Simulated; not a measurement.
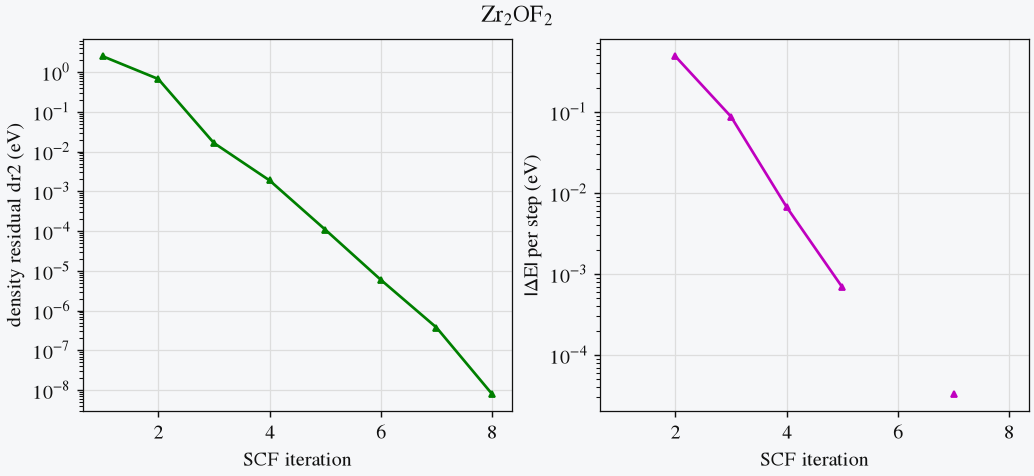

The plot shows the SCF iterations of a calculation: density residual dr2, step-to-step change of the Harris–Foulkes energy. Energy differences below 3 × 10⁻⁶ eV aren't drawn. The starting density is a sum of atomic densities corrected by a trained network.

Zr2OF2 (5 atoms in the cell), run with an electronic-structure code.

```
crystal:
  lattice:
    - [-1.5818308041, 1.5818308041, 6.3015660855]
    - [1.5818308041, -1.5818308041, 6.3015660855]
    - [1.5818308041, 1.5818308041, -6.3015660855]
  atoms:
    - { symbol: Zr, position: [0.3845692319, 0.3845692319, 0.0] }
    - { symbol: Zr, position: [0.6154307681, 0.6154307681, 0.0] }
    - { symbol: O, position: [0.0, 0.0, 0.0] }
    - { symbol: F, position: [0.25, 0.75, 0.5] }
    - { symbol: F, position: [0.75, 0.25, 0.5] }
basis:
  ecutwfc: 420
kpoints:
  mp_grid: { grid: [1, 1, 1] }
hamiltonian:
  xc: pbe
scf:
  occupations: { method: gaussian, width: 0.1 }
  max_iter: 100
output:
  forces: true
  eigenvalues: true
  stress: true
```

Launched with:
```bash
dft run input.yaml --threads 1 --pin off --max-ram 2560MiB --backend cpu --events-out ev --progress --plain --runs-dir out
```

**Was self-consistency reached?**

It converged, after 8 iterations. The residual falls at every step.

**Is anything amiss with this input?**

The input holds a fault (one k-point for a small cell). The SCF closed all the same, which doesn't make the results meaningful for the real system.

Run time: the run behind this (5 atoms in its input) took 0.68 s of wall time on one thread of Arm Neoverse V1, with a peak memory of 0.27 GiB. The host was shared, so the time is rough. The program was a development build.
